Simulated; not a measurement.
# KFeF₃: magnetic order against temperature

KFeF₃ (space group Pm3̄m, No. 221); a = 4.120 Å. Classical Heisenberg spins (768 of them), simulated by Monte Carlo with exchange couplings computed with PBEsol with a Hubbard term (U − J = 4.5 eV on Fe, a chosen value on which the result depends).

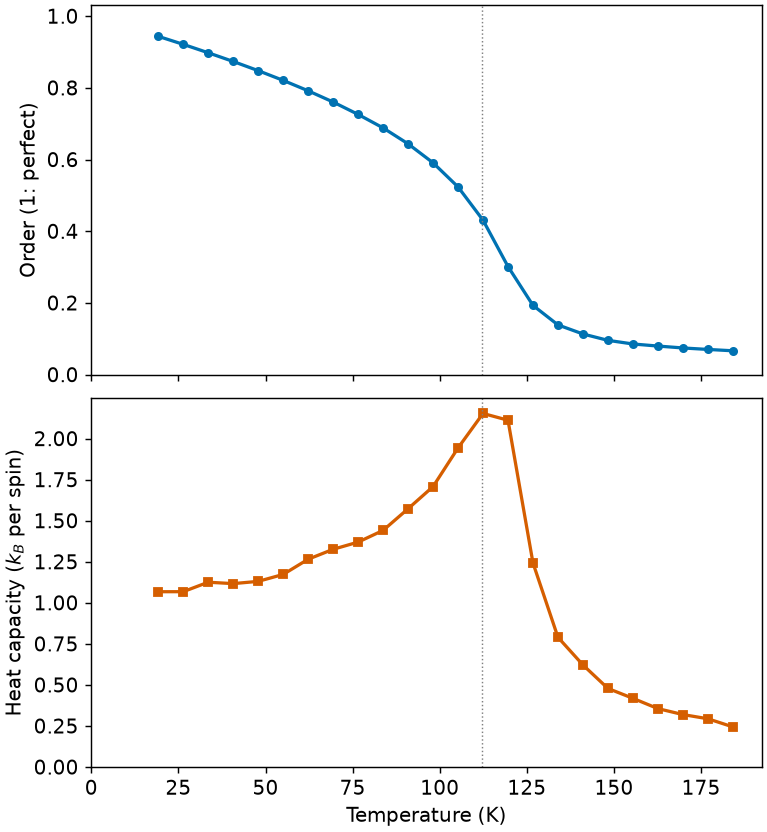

The heat capacity peaks near 112 K, where the antiferromagnetic order breaks down; the grid of temperatures makes this uncertain by some 7 K. Mean-field theory with the same couplings puts the transition at 162 K, about 40 % higher, because it leaves out the fluctuations of neighbouring spins. Couplings and temperature belong to the order that was computed; the real material may order differently. Above the peak a little order remains because the simulated piece of crystal is finite, and the scatter of the points is statistical. Towards low temperature the heat capacity tends to one k_B per spin, not to zero: the spins are classical vectors.

Cost of the run (SCF, exchange couplings and bands, from a saved state, PBEsol+U, spin-polarised, KFeF3, 10 atoms, k-mesh 4×8×8, cutoff 420 eV): 9.1 min of wall time on 4 threads of Intel Xeon Platinum 8581C at 2.10GHz (Emerald Rapids), shared host. The earlier runs whose files it reads are not counted.
